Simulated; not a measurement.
# The substitutional impurity Mn_Al in AlN (P6_3mc) at charge 0, part 2 of 2

How does the lattice of AlN (P6_3mc) respond to Mn_Al at charge 0, and which states lie at the filling edge? The model is a cell of 72 host atoms with 1 Al taken out and 1 Mn put in.

Plane-wave PAW DFT, r2SCAN; relaxation and single points of a defect supercell.

So far: Set-up; Relaxing the atoms, r2SCAN.

In doubt: warnings of the run leave room for a lower electronic state (step 2), so energies may not be the lowest and differences between runs may mislead.

### Step 2. Relaxing the atoms, r2SCAN (continued)

Level of this step: plane-wave PAW DFT, r2SCAN; relaxation of all atoms of a defect supercell; PAW set soft_1.

Step by step:

```
step  energy less that of the first step (eV)  largest force component (eV/Å)
   1                                   0.0000                          1.8201
   2                                  -1.3777                          0.9854
   3                                  -1.8915                          0.8092
   4                                  -1.9048                          0.4590
   5                                  -1.9152                          0.0435
   6                                  -1.9153                          0.0667
   7                                  -1.9148                          0.0741
   8                                  -1.9163                          0.0447
   9                                  -1.9166                          0.0057
  10                                  -1.9166                          0.0060
```

Relaxation step 7 was tried and not accepted.

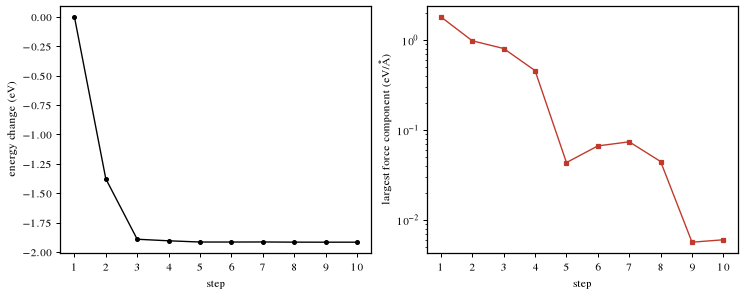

Energy and largest force along the relaxation.

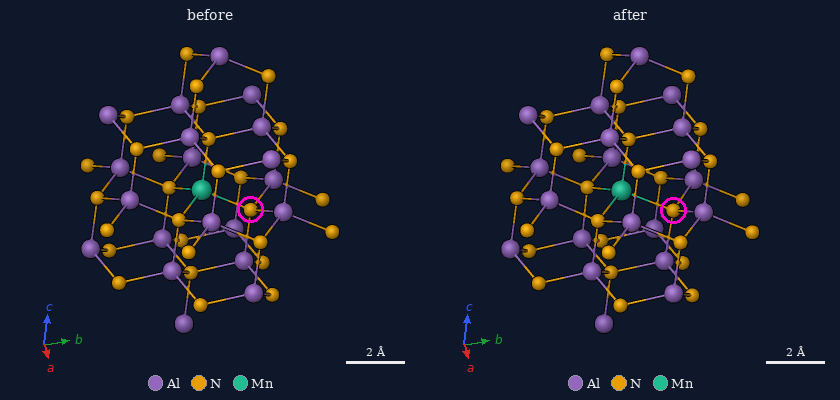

Before and after: the atoms that start within 5 Å of the centre. N43, which moves most, is ringed if it is among them.

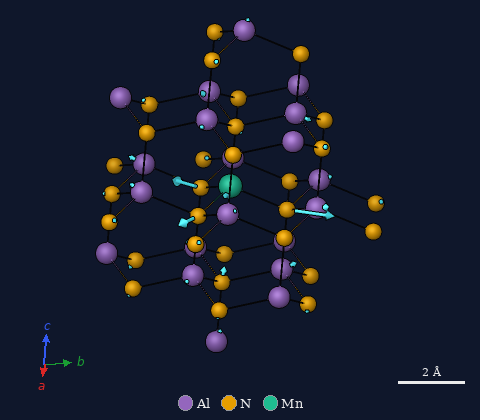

Displacements in the relaxation from the typed sites near the centre, exaggerated, the mean shift taken out; the longest in the cell stands for 0.09 Å.

The atoms that moved most (Å, from the sites as typed, ahead of the random displacement, the mean shift of all atoms taken out):

```
atom      dx      dy      dz  length
 N43   0.011   0.093  -0.002   0.094
 N11  -0.064  -0.056  -0.007   0.085
 N35   0.042  -0.034  -0.009   0.055
 N36   0.000   0.002   0.024   0.024
 Al2  -0.003  -0.019   0.007   0.020
Al45   0.002   0.018  -0.007   0.020
Al41   0.003   0.016   0.010   0.019
Al66   0.012   0.014   0.006   0.019
```

The largest force component ends at 0.0060 eV/Å, within the tolerance of 0.02 eV/Å. The energy fell by 1.92 eV, counted from the randomly displaced start.

Neighbours of Mn34 at the end:

```
atom  distance (Å)
 N40         1.910
 N35         1.939
 N11         1.958
 N43         1.977
 N36         3.040
 Al9         3.059
Al41         3.061
Al33         3.066
Al13         3.078
Al37         3.082
Al45         3.088
Al10         3.109
Al26         3.114
Al58         3.115
 Al2         3.117
Al42         3.119
```

### Step 3. Single point

Defect states can disperse in a cell of this size, so the energy is taken again at a 2×2×2 shifted mesh, on the relaxed structure. This run also reports how far each state near the gap is spread, and the spin density at the nuclei.

The sampling is now a 2×2×2 shifted mesh.

q0_M2.point/input.yaml reads:

```yaml
crystal:
  checkpoint: "../q0_M2.relax.run"
  host: checkpoint
basis:
  ecutwfc: 500
  xc_grid: 2
hamiltonian:
  xc: r2scan
  pseudopotentials: { kind: paw, paw: { folder: soft_1 } }
kpoints:
  mp_grid: { grid: [2, 2, 2], shift: [0.5, 0.5, 0.5] }
magnetization:
  spin_polarized: true
  initial_magnetization: 2
  spin_locking: { lock_magnetization: hard }
scf:
  occupations: { method: fermi_dirac, width: 0.01 }
  max_iter: 100
output:
  forces: true
  eigenvalues: true
  charged_corrections:
    epsilon: [4.49, 4.49, 4.72]
    static_epsilon: [8.15, 8.15, 9.65]
    defect_position: [0.444444, 0.555556, 0.499602]
  eigenstates: { localisation: true }
  populations: true
  efg: {}
checkpoint:
  read: "../q0_M2.relax.run"
  write: "../q0_M2.point.run"
  compress: false
  write_wavefunctions: false
  write_every: 100000
```

On the command line:

```console
$ dft run input.yaml --threads 8 --pin off --max-ram 15073MiB --backend cpu --events-out ev --progress --plain --runs-dir out
```

Numbers of over 12 decimals in the logs are rounded to 6 here.

What it wrote:

```text
[...]
crystal.checkpoint: the structure is that of <dir>, a `relax` run, at its step 10: its result, under r2scan at a charge of 0 e; 72 atoms read, 1 with a starting moment; crystal.structure_sha256 for this input is
[...]
Crystal: 72 atoms, lattice volume = 748.907 Å³
Basis set: ecut = 500 eV, 18913 PW (Γ), exchange–correlation on 144×144×150 points (8 copies of the dense FFT grid, shifted against one another)
Bands: 223, of which v1, the nominal top of the filled ones, is band 150 counted from 1 (149 counted from 0)
Symmetry: 1 space group operations
[...]
k-points: 4 of 8 (time reversal used)
[...]
Stability of the state it starts from, as read at its close in the collinear treatment: not read, because the mixer in use, unlike msr1, does not test its closes by its own steps (another_mixer); its run was given moments
Starting moments: Σ|m| = 2 μB on 1 of 72 sites; this step starts from the density that it was given
[...]
SCF iter  28: F=-36784.580305 eV  HF=-36784.580305 eV  |F-HF|=7.11e-8  |Δ(HF+E_count)|=   2.83e-8  Δρ=1.93e-6 (↑1.68e-6 ↓1.93e-6)  dr2=1.95e-8  dr2_τ=4.16e-10  dr2_m=1.05e-8  M=2.000 μB ∫|m|=2.599 μB  ethr=1.96e-11  ⟨swp⟩=6.0  Hψ=6859  notcnv=0
SCF 1 converged in 28 iterations: F = -36784.580305 eV  dr2 = 1.95e-8
[...]
this state was not tested for a lower state beside it, because the mixer in use, unlike msr1, does not test its closes by its own steps (another_mixer; see scf.mixing.algorithm and scf.lower_state_search)
SCF converged after 28 iterations
Magnetization: 2.0000 μB (151.0000 up, 149.0000 down)
Absolute magnetization: 2.7647 μB (∫|ρ↑−ρ↓|, with the PAW one-centre terms)
[...]
Per-site moments (μB) at R_I (Å): [(2.9748948096256306e-5, 0.777898), (0.00108197, 0.766447), (0.000406438, 0.777831), [... 69 left out ...]
Free energy (F): -36784.580305 eV
[...]
Internal energy: -36784.580305 eV  (E = F + TS)
E sigma→0 (E₀):  -36784.580305 eV
Fermi energy:    9.496447 (↑ 9.370749, ↓ 9.762271) eV
[...]
--- Forces (eV/Å), atoms counted from 1 ---
  atom   1  Al     0.03144210    -0.01759311    -0.02395839
  atom   2  Al     0.01440672    -0.00915334     0.00651567
  [... 8 atoms left out ...]
  atom  11  N      0.08603262     0.04063815    -0.00672689
  [... 1 atom left out ...]
  atom  13  Al     0.03362613    -0.01247943    -0.02035750
  [... 20 atoms left out ...]
  atom  34  Mn    -0.04708047    -0.02797861    -0.00347436
  atom  35  N      0.05986112    -0.09179291     0.02259876
  atom  36  N     -0.04692981     0.02175706     0.02670957
  atom  37  Al     0.02430264    -0.02392078    -0.02495367
  [... 2 atoms left out ...]
  atom  40  N     -0.03412788     0.01073210     0.01702015
  atom  41  Al     0.02804408    -0.01194248    -0.01377381
  [... 1 atom left out ...]
  atom  43  N     -0.07548863     0.03755803    -0.02081399
  [... 1 atom left out ...]
  atom  45  Al     0.01953449    -0.01503834    -0.01705657
  [... 27 atoms left out ...]
  max |Σ_I F_I| component: 1.20e-2 eV/Å
--- PAW observables at the nuclei: V_zz in 10²¹ V/m², potentials from the cell's mean, atoms counted from 1 ---
  [... 20 lines on atoms farther from the defect left out ...]
  atom  11  N  V_zz =    -1.110275   η = 0.8179   by run symmetry: allowed
            electrostatic potential = -516.696101 V   contact ρ = 1411.488085 e/Å³   contact ρ_s (e/Å³): all electrons +0.077959, valence +0.094814
  [... 2 lines on atoms farther from the defect left out ...]
  atom  13  Al V_zz =    +0.638929   η = 0.9673   by run symmetry: allowed
[...]
atom  34  Mn V_zz =   +14.855729   η = 0.1385   by run symmetry: allowed
[...]
atom  35  N  V_zz =    +1.227509   η = 0.6633   by run symmetry: allowed
[...]
atom  36  N  V_zz =    +0.468266   η = 0.1088   by run symmetry: allowed
[...]
atom  37  Al V_zz =    +0.607715   η = 0.8246   by run symmetry: allowed
[...]
atom  40  N  V_zz =    +2.457734   η = 0.0062   by run symmetry: allowed
[...]
atom  41  Al V_zz =    +0.432817   η = 0.5506   by run symmetry: allowed
[...]
atom  43  N  V_zz =    +0.933313   η = 0.7141   by run symmetry: allowed
[...]
atom  45  Al V_zz =    -0.648181   η = 0.9317   by run symmetry: allowed
[...]
--- Band table (eV; the first three rows and the last of 8) ---
[...]
[... further k-points left out ...]
--- Löwdin populations: 72 sites ---
  site symbol       q [e]    m [muB]
     0     Al      1.8643     0.0001
     1     Al      1.8812     0.0081
  [... 8 atoms left out ...]
    10      N      6.0507     0.0235
  [... 1 atom left out ...]
    12     Al      1.8798     0.0063
  [... 20 atoms left out ...]
    33     Mn     13.7051     1.7751
    34      N      6.0325     0.0200
    35      N      6.0665    -0.0023
    36     Al      1.8788     0.0063
  [... 2 atoms left out ...]
    39      N      5.9739     0.0353
    40     Al      1.8868     0.0064
  [... 1 atom left out ...]
    42      N      6.0750     0.0483
  [... 1 atom left out ...]
    44     Al      1.8811     0.0059
  [... 27 atoms left out ...]
  spilling = 0.008225 (of n_electrons = 300.000000)
```

The job ended after 75 s (8 threads of AMD EPYC 9B45 (Zen 5), shared host; peak memory 7.5 GiB).

The column dr2 measures how far the density is from self-consistency, as an energy; F and HF (Harris–Foulkes) agree once it is small.

Under r2SCAN at a 2×2×2 shifted mesh the largest force component on this structure is 0.09 eV/Å.

States next to the filling edge at the first k-point, on the run's own zero (eigenstates.tsv). The participation number counts the atoms that a state is spread over, of 72; bands count from 0.

```
spin  band  energy (eV)  occupation  participation  largest share on  share
down   143        6.460        1.00           40.9               N51   0.06
down   144        6.605        1.00           43.8                N7   0.03
down   145        6.620        1.00           36.5               N36   0.08
down   146        6.675        1.00           37.5               N19   0.04
down   147        6.779        1.00           42.7               N51   0.04
down   148        9.079        1.00            1.9              Mn34   0.72
down   149       10.452        0.00            2.2              Mn34   0.67
down   150       10.552        0.00            1.7              Mn34   0.77
down   151       10.757        0.00            2.1              Mn34   0.69
down   152       11.595        0.00            2.4              Mn34   0.64
down   153       13.035        0.00           66.5               Al1   0.02
  up   145        6.598        1.00           41.6               N36   0.04
  up   146        6.660        1.00           38.4               N27   0.05
  up   147        6.763        1.00           42.3               N51   0.04
  up   148        7.358        1.00            3.0              Mn34   0.56
  up   149        8.019        1.00            2.7              Mn34   0.59
  up   150        8.651        1.00            3.1              Mn34   0.53
  up   151        9.920        0.00            2.6              Mn34   0.61
  up   152       10.369        0.00            2.0              Mn34   0.69
  up   153       13.019        0.00           67.1               Al1   0.02
  up   154       13.057        0.00           64.0              Al38   0.03
  up   155       13.158        0.00           68.7               N48   0.02
```

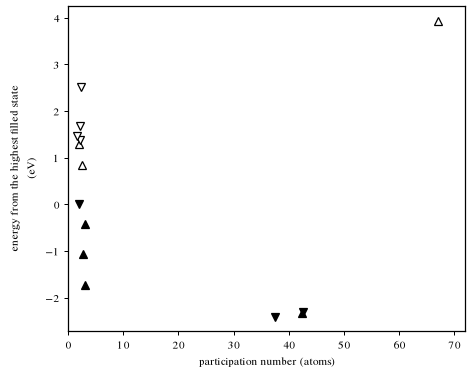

States next to the filling edge at the first k-point: energy against spread. Filled marks are occupied, open marks empty; triangles up and down are the spins.

Under r2SCAN at the first k-point of a 2×2×2 shifted mesh, the highest filled state is spin down, spread over 2 of 72 atoms, and the lowest empty one, 0.84 eV above it, is spin up, spread over 3 of 72 atoms.

Löwdin populations of the atoms near the centre, and their excess over far atoms of the same element, which can also hold differences between inequivalent host sites (the log counts sites from 0):

```
atom  distance from the centre (Å)  electrons  excess
Mn34                          0.02     13.705       -
 N40                          1.89      5.974  -0.095
 N35                          1.94      6.033  -0.036
 N11                          1.97      6.051  -0.018
 N43                          1.97      6.075   0.006
 N36                          3.06      6.067  -0.002
Al37                          3.07      1.879   0.014
Al45                          3.07      1.881   0.016
```

The largest moments in the atoms' spheres: Mn34 1.53, N40 0.04, N35 0.02, N43 0.01, N11 0.01, N51 0.01 μB.

Contact couplings A = (2/3) μ0 ge μB gN μN ρs / (2S h), for each element's most abundant magnetic isotope:

```
atom  isotope  distance from the centre (Å)  contact spin density (e/Å³)  A (MHz)
Mn34     55Mn                          0.02                        -1.01    -82.4
Al58     27Al                          3.11                        0.136     11.7
Al45     27Al                          3.07                        0.132     11.4
Al13     27Al                          3.07                        0.127     11.0
Al37     27Al                          3.07                        0.124     10.7
Al66     27Al                          3.12                       -0.118    -10.2
Al42     27Al                          3.12                       -0.113     -9.7
Al26     27Al                          3.12                        0.107      9.3
 N43      14N                          1.97                        0.252      6.0
Al41     27Al                          3.07                       0.0685      5.9
```

From the caveats of place-levels on the r2SCAN run of this state at a 2×2×2 shifted mesh, each cut to its opening words:

- charge 0 (2 μB): flagged: stability check not made

### Step 4. What came out

- charge: 0
- total moment: 2.00 μB, locked in the input
- energy over the lowest state of this charge, uncorrected: 1.07 eV
- energy gained in the first finished relaxation of this state as set up: 1.92 eV, from the randomly displaced start
- largest displacement from the ideal sites: 0.09 Å
- neighbours of Mn34: N 1.91, N 1.94, N 1.96, N 1.98, N 3.04, Al 3.06, Al 3.06, Al 3.07, Al 3.08, Al 3.08, Al 3.09, Al 3.11, Al 3.11, Al 3.12 Å
- move of Mn34 off its site: 0.02 Å
- highest filled state at the first k-point: spin down, spread over 2 of 72 atoms
- lowest empty state at the first k-point: 0.84 eV above it, spin up, spread over 3 of 72 atoms
- largest moment in an atom's sphere: 1.53 μB on Mn34
- largest contact hyperfine coupling: -82 MHz (55Mn, Mn34)

In words: At charge 0 the cell relaxes by 1.92 eV from its start (a figure that depends in part on that start) in its first finished relaxation; after the last one (r2SCAN) atoms stand up to 0.09 Å from the ideal sites; at the first k-point the highest filled state is spread over 2 of 72 atoms and the lowest empty one lies 0.84 eV above it. place-levels (r2SCAN) holds charge 0 at 4 μB (lowest), 2 μB (1.07 eV over the lowest) and 0 μB (1.56 eV over the lowest), and puts (+1/0) at 1.21 eV and (0/−1) at 2.11 eV above the valence top, with a gap of 4.88 eV. Another run of this charge, with another spin or start, lies 1.07 eV lower under r2SCAN at a 2×2×2 shifted mesh, so this is not the ground state. The energy fell by 1.917 eV from the randomly displaced start; against the sites as typed, N43 ends farthest off, by 0.09 Å, once the mean shift is taken out. Keep in mind: r2SCAN makes the gap too small and tends to spread out bound carriers.

[Logs are printed without paths, hosts, clocks, repeated set-up lines and the standing remarks that a program may print on its own settings, such as how far it seeks lower states.]

[Hosts, paths, dates, database ids (printed as entryN), source tags and the programs' standing remarks are cut or masked in the printed files.]

[A defect's name tells the site on which it was built; relaxed atoms can leave that site.]

[For some hosts the program warned that the k-mesh of the response run may be too coarse for force constants and the static dielectric constant; such warnings are not shown here.]
